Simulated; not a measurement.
# NaBr (singlet): correlated methods under varied settings at distance Br1–Na2 = 4.043 Å

What do other methods and options give for NaBr (singlet) at this geometry, and how long do they take?

The runs use an electronic-structure code, Gaussian basis; the settings change from run to run.

54 further runs of the same task are left out: 33 for a known fault of the program, 19 that didn't finish, 2 set aside as unsound or not needed. Runs told in other sessions of the task aren't counted.

## (1) What is computed

The geometry derives from a PBE0/def2-TZVP stationary point (not a proven minimum). One bond is set to the value named and the two fragments are kept rigid. No spin-orbit coupling is included. The filled d shell of Br may be among the frozen orbitals whatever the setting's name suggests.

2 atoms, charge 0, spin multiplicity 1.

Atoms are counted from 1 here; the program's logs count them from 0.

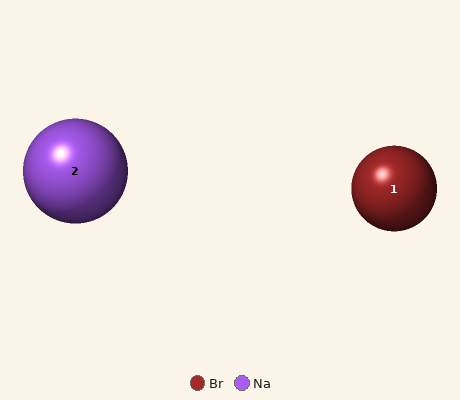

The geometry (bromine red, sodium purple); atoms are numbered from 1 in the order of the file.

## (2) MP2 on UHF/STO-3G

File in.yaml:

```yaml
crystal:
  periodic: [false, false, false]
  atoms:
    - {symbol: Br, position_ang: [0.000000, 0.000000, 0.000000]}
    - {symbol: Na, position_ang: [0.000000, 0.000000, 4.043000]}
basis:
  gaussian: {orbitals: STO-3G}
magnetization: {spin_polarized: true, initial_magnetization: 0}
correlation: {method: mp2, electrons: valence}
output: {forces: true}
```

Command:

```bash
$ dft run in.yaml --threads 1 --pin off --events-out ev --progress --plain --max-ram 2393MiB
```

Log:

```text
Functional definition: HF
  name "HF"
  cite "Fock, Z. Phys. 61, 126 (1930) doi:10.1007/BF01340294"
  parent pbe
  exchange = exact_x
  correlation = 0
254 factors; integrals over basis functions are off by at most 4.7e-5 eV
mean field evaluation 1: about -73591.5838 eV, gradient 7.9e0 eV
mean field evaluation 2: about -73591.5839 eV, gradient 7.9e0 eV
mean field evaluation 4: about -73591.8142 eV, gradient 1.8e-1 eV
mean field evaluation 8: about -73591.8167 eV, gradient 2.6e-6 eV
mean field -73591.81672114 eV, -2704.4493821768 hartree, gradient 1.2e-6 eV, S^2 0.000000; 0 other end points of the search recorded, 0 dependent functions left out
10 core orbitals not correlated: weight in the atoms' cores, before any rotation towards them, 1.000 or more for the frozen orbitals, at most 0.000 for the correlated occupied ones
reference -73591.81672114 eV, -2704.4493821768 hartree; 13, 13 occupied and 4, 4 virtual orbitals, 254 factors
second order -1.03583695 eV of doubles, -0.00000000 eV of singles
the calculation of the forces begins
Total energy: -73592.85255809 eV, -2704.4874484826 hartree
Atom 0 at     0.000000     0.000000     0.000000 Å, force    -0.000000     0.000000     1.057880 eV/Å
Atom 1 at     0.000000     0.000000     4.043000 Å, force     0.000000    -0.000000    -1.057880 eV/Å
Dipole moment:    -0.000000     0.000000     4.009830 e Å
```

It took 0.24 s on 1 thread of INTEL XEON PLATINUM 8581C at 2.10GHz, shared host.

From the report: ⟨S²⟩ of the determinant 0.000 (pure singlet: 0.00).

## (3) CCSD(T) on RHF/aug-cc-pVDZ

File in.yaml:

```yaml
crystal:
  periodic: [false, false, false]
  atoms:
    - {symbol: Br, position_ang: [0.000000, 0.000000, 0.000000]}
    - {symbol: Na, position_ang: [0.000000, 0.000000, 4.043000]}
basis:
  gaussian: {orbitals: aug-cc-pVDZ}
magnetization: {spin_polarized: false}
correlation: {method: ccsd_t, electrons: all}
```

The command is unchanged.

Log, shortened:

```text
Functional definition: HF
  name "HF"
  cite "Fock, Z. Phys. 61, 126 (1930) doi:10.1007/BF01340294"
  parent pbe
[...]
646 factors; integrals over basis functions are off by at most 4.2e-4 eV
[...]
mean field -74403.32239971 eV, -2734.2716658061 hartree, gradient 5.7e-6 eV, S^2 0.000000; 0 other end points of the search recorded, 0 dependent functions left out
reference -74403.32239971 eV, -2734.2716658061 hartree; 23, 23 occupied and 40, 40 virtual orbitals, 646 factors
second order -4.32999145 eV of doubles, -0.00000000 eV of singles
cycle   1  -4.45632730 eV  change   -1.3e-1 eV  update   4.9e-2
[...]
cycle  10  -4.54220668 eV  change   -2.7e-5 eV  update   3.8e-5
perturbative correction -0.12267778 eV, -0.0045083252 hartree
Total energy: -74407.98728416 eV, -2734.4430971478 hartree
```

Run time: 2.8 s. Hardware: 1 thread of INTEL XEON PLATINUM 8581C at 2.10GHz, shared host.

From the report: correlation -4.6649 eV; T1 0.007; largest double amplitude 0.03.

## (4) CISD/cc-pVDZ

File in.yaml:

```yaml
crystal:
  periodic: [false, false, false]
  atoms:
    - {symbol: Br, position_ang: [0.000000, 0.000000, 0.000000]}
    - {symbol: Na, position_ang: [0.000000, 0.000000, 4.043000]}
basis:
  gaussian: {orbitals: cc-pVDZ}
correlation: {active_space: {ras: {orbitals: [4, 0, 22], electrons: 8, max_holes: 2, max_particles: 2}, fixed_orbitals: true}}
accuracy: high
output: {forces: true}
```

Launched as before.

Log, shortened:

```text
Functional definition: HF
  name "HF"
  cite "Fock, Z. Phys. 61, 126 (1930) doi:10.1007/BF01340294"
  parent pbe
[...]
811 factors; integrals over basis functions are off by at most 4.6e-9 eV
[...]
mean field -74403.01992623 eV, -2734.2605501107 hartree, gradient 2.8e-8 eV, S^2 0.000000; 0 other end points of the search recorded, 0 dependent functions left out
reference -74403.01992623 eV, -2734.2605501107 hartree; 23, 23 occupied and 22, 22 virtual orbitals, 811 factors
state -74406.40821726 eV, -2734.3850675092 hartree
[...]
Total energy: -74406.40821726 eV, -2734.3850675092 hartree
Atom 0 at     0.000000     0.000000     0.000000 Å, force     0.000000     0.000000     1.195907 eV/Å
Atom 1 at     0.000000     0.000000     4.043000 Å, force    -0.000000    -0.000000    -1.195907 eV/Å
Dipole moment:    -0.000000    -0.000000     3.345202 e Å
```

Wall time 2 s (1 thread of INTEL XEON PLATINUM 8581C at 2.10GHz, shared host).

From the report: 2,827 determinants.

## (5) MP2 on UHF/def2-SVP

File in.yaml:

```yaml
crystal:
  periodic: [false, false, false]
  atoms:
    - {symbol: Br, position_ang: [0.000000, 0.000000, 0.000000]}
    - {symbol: Na, position_ang: [0.000000, 0.000000, 4.043000]}
basis:
  gaussian: {orbitals: def2-SVP}
magnetization: {spin_polarized: true, initial_magnetization: 0}
correlation: {method: mp2, electrons: valence}
scf: {lower_state_search: off}
output: {forces: true}
```

Same command.

Log, shortened:

```text
Functional definition: HF
  name "HF"
  cite "Fock, Z. Phys. 61, 126 (1930) doi:10.1007/BF01340294"
  parent pbe
[...]
441 factors; integrals over basis functions are off by at most 4.0e-4 eV
[...]
mean field -74393.56407361 eV, -2733.9130539364 hartree, gradient 5.0e-6 eV, S^2 0.000000; 0 other end points of the search recorded, 0 dependent functions left out
10 core orbitals not correlated: weight in the atoms' cores, before any rotation towards them, 1.000 or more for the frozen orbitals, at most 0.000 for the correlated occupied ones
reference -74393.56407361 eV, -2733.9130539364 hartree; 13, 13 occupied and 24, 24 virtual orbitals, 441 factors
second order -6.39083618 eV of doubles, -0.00000000 eV of singles
[...]
Total energy: -74399.95490979 eV, -2734.1479128341 hartree
Atom 0 at     0.000000     0.000000     0.000000 Å, force     0.000000    -0.000000     1.200841 eV/Å
Atom 1 at     0.000000     0.000000     4.043000 Å, force     0.000000    -0.000000    -1.200841 eV/Å
Dipole moment:    -0.000000    -0.000000     3.329694 e Å
Checks for a lower state left out: starts, cluster_reference, orbital_swaps, neighbouring_geometries, increment
```

Wall time 0.6 s (1 thread of INTEL XEON PLATINUM 8581C at 2.10GHz, shared host).

From the report: ⟨S²⟩ of the determinant 0.000 (pure singlet: 0.00).

## (6) MRCISD+Q(8,6)/STO-3G

File in.yaml:

```yaml
crystal:
  periodic: [false, false, false]
  atoms:
    - {symbol: Br, position_ang: [0.000000, 0.000000, 0.000000]}
    - {symbol: Na, position_ang: [0.000000, 0.000000, 4.043000]}
basis:
  gaussian: {orbitals: STO-3G, fitting: {mean_field: def2-universal-jkfit}}
correlation: {method: fic_mrcisd_q, electrons: outside_noble_gas, active_space: {window: {electrons: 8, orbitals: 6}}}
```

The command is unchanged.

Log, shortened:

```text
Functional definition: HF
  name "HF"
  cite "Fock, Z. Phys. 61, 126 (1930) doi:10.1007/BF01340294"
  parent pbe
[...]
378 factors; integrals over basis functions are off by at most 1.8e-2 eV
[...]
mean field -73591.81577478 eV, -2704.4493473990 hartree, gradient 1.5e-6 eV, S^2 0.000000; 0 other end points of the search recorded, 0 dependent functions left out
reference -73591.81577478 eV, -2704.4493473990 hartree; 23, 23 occupied and 4, 4 virtual orbitals, 378 factors
state -73591.81597654 eV, -2704.4493548133 hartree
contracted CI cycle   1: correlation 0.00000000 eV, 0.0000000000 hartree, residual 1.10e-2 eV
contracted CI cycle   2: correlation -0.00000354 eV, -0.0000001299 hartree, residual 8.21e-4 eV
contracted CI cycle   3: correlation -0.00000356 eV, -0.0000001307 hartree, residual 1.04e-4 eV
state -73591.81597654 eV, -2704.4493548133 hartree; corrected -73591.81598010 eV, -2704.4493549440 hartree
state -73591.81597649 eV, -2704.4493548116 hartree
contracted CI cycle   1: correlation 0.00000000 eV, 0.0000000000 hartree, residual 1.20e-2 eV
contracted CI cycle   2: correlation -0.00000357 eV, -0.0000001312 hartree, residual 9.45e-4 eV
contracted CI cycle   3: correlation -0.00000359 eV, -0.0000001320 hartree, residual 1.29e-4 eV
state -73591.81597649 eV, -2704.4493548116 hartree; corrected -73591.81598008 eV, -2704.4493549436 hartree
state -73591.81597654 eV, -2704.4493548133 hartree; corrected -73591.81598010 eV, -2704.4493549440 hartree
[...]
WARN: 2 active orbitals are nearly empty or full. The corrections depend on them more than the energy does, and are more stable in an active space without them
Total energy: -73591.81598010 eV, -2704.4493549440 hartree
```

It took 1.5 s on 1 thread of INTEL XEON PLATINUM 8581C at 2.10GHz, shared host.

From the report: 69 determinants; active occupations 2.00, 2.00, 2.00, 2.00, 0.00, 0.00. The report marks this result as in doubt.

## (7) BCCD on RHF/6-31G

File in.yaml:

```yaml
crystal:
  periodic: [false, false, false]
  atoms:
    - {symbol: Br, position_ang: [0.000000, 0.000000, 0.000000]}
    - {symbol: Na, position_ang: [0.000000, 0.000000, 4.043000]}
basis:
  gaussian: {orbitals: 6-31G}
magnetization: {spin_polarized: false}
correlation: {method: bccd, electrons: outside_noble_gas, diis_vectors: 1}
scf: {lower_state_search: full}
```

Launched as before.

Log, shortened:

```text
Functional definition: HF
  name "HF"
  cite "Fock, Z. Phys. 61, 126 (1930) doi:10.1007/BF01340294"
  parent pbe
[...]
391 factors; integrals over basis functions are off by at most 6.3e-4 eV
[...]
mean field -74393.88279218 eV, -2733.9247666278 hartree, gradient 1.6e-6 eV, S^2 0.000000; 0 other end points of the search recorded, 0 dependent functions left out
19 core orbitals not correlated: weight in the atoms' cores, before any rotation towards them, 1.000 or more for the frozen orbitals, at most 0.000 for the correlated occupied ones
reference -74393.88279218 eV, -2733.9247666278 hartree; 4, 4 occupied and 19, 19 virtual orbitals, 391 factors
second order -1.10373737 eV of doubles, -0.00000000 eV of singles
cycle   1  -1.22274995 eV  change   -1.2e-1 eV  update   5.5e-2
[...]
cycle  23  -1.27675616 eV  change    2.6e-7 eV  update   6.3e-6
Total energy: -74395.15954835 eV, -2733.9716865514 hartree
```

Run time: 0.51 s. Hardware: 1 thread of INTEL XEON PLATINUM 8581C at 2.10GHz, shared host.

From the report: correlation -1.2768 eV; largest double amplitude 0.04.

## (8) CCSDT(Q) on UHF/6-31G

File in.yaml:

```yaml
crystal:
  periodic: [false, false, false]
  atoms:
    - {symbol: Br, position_ang: [0.000000, 0.000000, 0.000000]}
    - {symbol: Na, position_ang: [0.000000, 0.000000, 4.043000]}
basis:
  gaussian: {orbitals: 6-31G}
magnetization: {spin_polarized: true, initial_magnetization: 0}
correlation: {method: ccsdt_q, electrons: outside_noble_gas}
scf: {lower_state_search: light}
```

Launched as before.

Log, shortened:

```text
Functional definition: HF
  name "HF"
  cite "Fock, Z. Phys. 61, 126 (1930) doi:10.1007/BF01340294"
  parent pbe
[...]
646 factors; integrals over basis functions are off by at most 1.5e-7 eV
[...]
mean field -74393.88283485 eV, -2733.9247681959 hartree, gradient 2.1e-6 eV, S^2 0.000000; 11 other end points of the search recorded, 0 dependent functions left out
determinant -74393.88283485 eV, -2733.9247681959 hartree, with singles and doubles -74395.14756503 eV, -2733.9712461729 hartree
determinant -74392.63815947 eV, -2733.8790272194 hartree, with singles and doubles -74393.45777202 eV, -2733.9091474251 hartree
determinant -74392.26793012 eV, -2733.8654215418 hartree, with singles and doubles -74393.44362539 eV, -2733.9086275459 hartree
determinant -74390.72534163 eV, -2733.8087324603 hartree, with singles and doubles -74391.56151010 eV, -2733.8394610846 hartree
[...]
determinant -74393.88283485 eV, -2733.9247681959 hartree, with singles and doubles -74395.17091425 eV, -2733.9721042406 hartree
determinant -74392.63815947 eV, -2733.8790272194 hartree, with singles and doubles -74393.47654844 eV, -2733.9098374455 hartree
determinant -74392.26793012 eV, -2733.8654215418 hartree, with singles and doubles -74393.47594814 eV, -2733.9098153849 hartree
19 core orbitals not correlated: weight in the atoms' cores, before any rotation towards them, 1.000 or more for the frozen orbitals, at most 0.000 for the correlated occupied ones
reference -74393.88283485 eV, -2733.9247681959 hartree; 4, 4 occupied and 19, 19 virtual orbitals, 646 factors
second order -1.10385069 eV of doubles, -0.00000000 eV of singles
cycle   1  -1.21921836 eV  change   -1.2e-1 eV  update   5.8e-2
[...]
cycle  18  -1.31524621 eV  change    1.7e-7 eV  update   7.8e-7
perturbative correction 0.00029334 eV, 0.0000107799 hartree
Total energy: -74395.19778773 eV, -2733.9730918227 hartree
```

Run time: 6 s. Hardware: 1 thread of INTEL XEON PLATINUM 8581C at 2.10GHz, shared host.

From the report: ⟨S²⟩ of the determinant 0.000 (pure singlet: 0.00); correlation -1.3150 eV; T1 0.027; largest double amplitude 0.04.

## (9) CCSDT(Q)/cc-pVDZ

File in.yaml:

```yaml
crystal:
  periodic: [false, false, false]
  atoms:
    - {symbol: Br, position_ang: [0.000000, 0.000000, 0.000000]}
    - {symbol: Na, position_ang: [0.000000, 0.000000, 4.043000]}
basis:
  gaussian: {orbitals: cc-pVDZ}
magnetization: {spin_polarized: false}
hamiltonian: {xc: {name: PBE}}
correlation: {method: ccsdt_q, electrons: outside_noble_gas}
accuracy: high
scf: {lower_state_search: off}
output: {forces: true}
```

The command is unchanged.

Log, shortened:

```text
Functional definition: PBE
  name "PBE"
  cite "Perdew, Burke & Ernzerhof, Phys. Rev. Lett. 77, 3865 (1996) doi:10.1103/PhysRevLett.77.3865"
  parent pbe
[...]
811 factors; integrals over basis functions are off by at most 4.6e-9 eV
[...]
mean field -74448.36970554 eV, -2735.9271237612 hartree, gradient 1.1e-8 eV, S^2 0.000000; 0 other end points of the search recorded, 0 dependent functions left out
19 core orbitals not correlated: weight in the atoms' cores, before any rotation towards them, 1.000 or more for the frozen orbitals, at most 0.000 for the correlated occupied ones
reference -74402.42967545 eV, -2734.2388587947 hartree; 4, 4 occupied and 22, 22 virtual orbitals, 811 factors
second order -3.48695871 eV of doubles, -0.26165763 eV of singles
cycle   1  -3.70382762 eV  change    2.9e-2 eV  update   1.3e-1
[...]
cycle  30  -3.95837222 eV  change  -8.2e-12 eV  update  3.0e-10
perturbative correction -0.00966611 eV, -0.0003552229 hartree
[...]
Total energy: -74406.39771378 eV, -2734.3846815138 hartree
Atom 0 at     0.000000     0.000000     0.000000 Å, force    -0.000000     0.000000     1.203756 eV/Å
Atom 1 at     0.000000     0.000000     4.043000 Å, force    -0.000000     0.000000    -1.203756 eV/Å
Dipole moment:     0.000000    -0.000000     3.243015 e Å
Checks for a lower state left out: starts, cluster_reference, orbital_swaps, neighbouring_geometries, increment
```

It took 13 s on 1 thread of INTEL XEON PLATINUM 8581C at 2.10GHz, shared host; peak memory 0.4 GiB.

From the report: correlation -3.9680 eV; T1 0.058; largest double amplitude 0.04. The orbitals are Kohn-Sham ones, so correlation energy and T1 don't compare with those on Hartree-Fock orbitals.

## (10) CCSDT on UHF/def2-SVP

File in.yaml:

```yaml
crystal:
  periodic: [false, false, false]
  atoms:
    - {symbol: Br, position_ang: [0.000000, 0.000000, 0.000000]}
    - {symbol: Na, position_ang: [0.000000, 0.000000, 4.043000]}
basis:
  gaussian: {orbitals: def2-SVP}
magnetization: {spin_polarized: true, initial_magnetization: 0}
correlation: {method: ccsdt, electrons: outside_noble_gas}
output: {forces: true}
```

The command is unchanged.

Log, shortened:

```text
Functional definition: HF
  name "HF"
  cite "Fock, Z. Phys. 61, 126 (1930) doi:10.1007/BF01340294"
  parent pbe
[...]
660 factors; integrals over basis functions are off by at most 1.7e-7 eV
[...]
mean field -74393.56408570 eV, -2733.9130543805 hartree, gradient 1.2e-6 eV, S^2 0.000000; 12 other end points of the search recorded, 0 dependent functions left out
determinant -74393.56408570 eV, -2733.9130543805 hartree, with singles and doubles -74397.22714092 eV, -2734.0476691769 hartree
determinant -74392.49357902 eV, -2733.8737139856 hartree, with singles and doubles -74395.58140262 eV, -2733.9871894102 hartree
determinant -74390.36035860 eV, -2733.7953195814 hartree, with singles and doubles -74393.43956538 eV, -2733.9084783432 hartree
determinant -74390.34086252 eV, -2733.7946031136 hartree, with singles and doubles -74393.44529221 eV, -2733.9086888006 hartree
determinant -74390.24896745 eV, -2733.7912260322 hartree, with singles and doubles -74393.32967648 eV, -2733.9044400008 hartree
19 core orbitals not correlated: weight in the atoms' cores, before any rotation towards them, 1.000 or more for the frozen orbitals, at most 0.000 for the correlated occupied ones
reference -74393.56408570 eV, -2733.9130543805 hartree; 4, 4 occupied and 24, 24 virtual orbitals, 660 factors
second order -3.37215935 eV of doubles, -0.00000000 eV of singles
cycle   1  -3.60281119 eV  change   -2.3e-1 eV  update   4.7e-2
[...]
cycle  21  -3.73393292 eV  change    4.5e-9 eV  update   1.3e-7
[...]
Total energy: -74397.29801862 eV, -2734.0502738843 hartree
Atom 0 at     0.000000     0.000000     0.000000 Å, force     0.000000     0.000000     1.200185 eV/Å
Atom 1 at     0.000000     0.000000     4.043000 Å, force    -0.000000    -0.000000    -1.200185 eV/Å
Dipole moment:    -0.000000    -0.000000     3.246972 e Å
```

It took 18 s on 1 thread of INTEL XEON PLATINUM 8581C at 2.10GHz, shared host; peak memory 0.31 GiB.

From the report: ⟨S²⟩ of the determinant 0.000 (pure singlet: 0.00); correlation -3.7339 eV; T1 0.022; largest double amplitude 0.05.

## (11) The runs in one table

Where basis and cores are those of an earlier RCCSDTQ/cc-pVDZ run (-74406.6083 eV), and the records show the same count of frozen orbitals and kind of state, the miss against it is given; a blank cell means that this couldn't be shown. † marks a result that the program doubts.

```csv
level,correlated,functions,energy (eV),from RCCSDTQ (meV),time
MP2 on UHF/STO-3G,valence,27,-73592.8526,,0.24 s
CCSD(T) on RHF/aug-cc-pVDZ,all,63,-74407.9873,,2.8 s
CISD/cc-pVDZ,outside noble gas,45,-74406.4082,200.1,2 s
MP2 on UHF/def2-SVP,valence,47,-74399.9549,,0.6 s
"MRCISD+Q(8,6)/STO-3G †",outside noble gas,27,-73591.8160,,1.5 s
BCCD on RHF/6-31G,outside noble gas,42,-74395.1595,,0.51 s
CCSDT(Q) on UHF/6-31G,outside noble gas,42,-74395.1978,,6 s
CCSDT(Q)/cc-pVDZ (on PBE orbitals),outside noble gas,45,-74406.3977,210.6,13 s
CCSDT on UHF/def2-SVP,outside noble gas,47,-74397.2980,,18 s
```

## (12) Outcome

```
quantity                        value
    runs                            9
quickest    MP2 on UHF/STO-3G, 0.24 s
 slowest  CCSDT on UHF/def2-SVP, 18 s
```

Total energies in different bases, with other cores or another treatment of relativity can't be set against each other. «valence» and «outside noble gas» are the program's key words; the logs give how many orbitals each freezes, and for Ga to Kr the 3d shell needn't follow the word's plain sense. CCSDT on UHF/def2-SVP took 75 times as long as MP2 on UHF/STO-3G; the jobs differ in more than the method. Among the correlated runs with a miss given, it spans +200 to +211 meV. Cores frozen from Kohn-Sham orbitals shift the total energy.

Hardware used for the timed runs behind this: one thread of Intel Xeon Platinum 8581C. The machines were shared, and the program was a development build.
